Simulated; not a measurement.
# How the atoms sit in WS₂

Tungstenite (WS₂) (space group R3m, No. 160); a = 3.147 Å and c = 19.127 Å. This is the relaxed structure, by PBEsol.

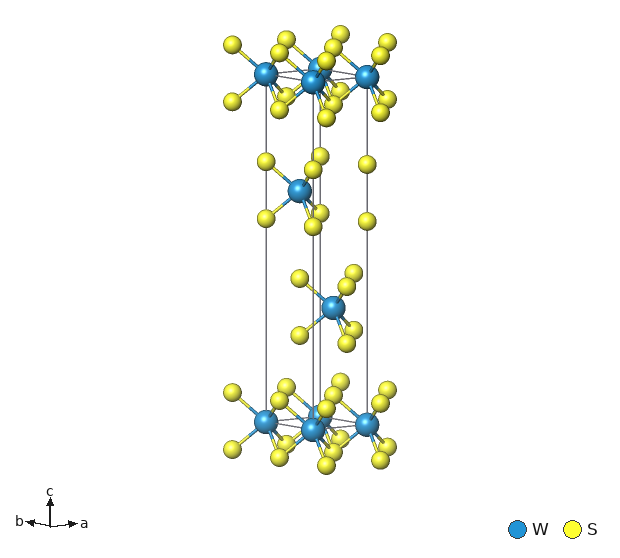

The frame is the conventional cell. Atoms beyond the cell are drawn where they complete the neighbours of those inside.

## Questions

1. By how many S atoms is W surrounded, and in which shape?
2. And seen from S: to which atoms is it bound?
3. Which formula do these two numbers give?

## Answers

1. Six S, at the corners of a trigonal prism, 2.40 Å away.
2. To three W.
3. Each W has 6 bonds to S and each S has 3 to W, so there are 6/3 = 2 S for each W: WS₂.

Run time: 3.4 s on 8 threads of Intel Xeon 6975P-C (Granite Rapids), shared host (cell relaxation, PBEsol, WS2, 3 atoms, k-mesh 9×9×9, cutoff 420 eV).
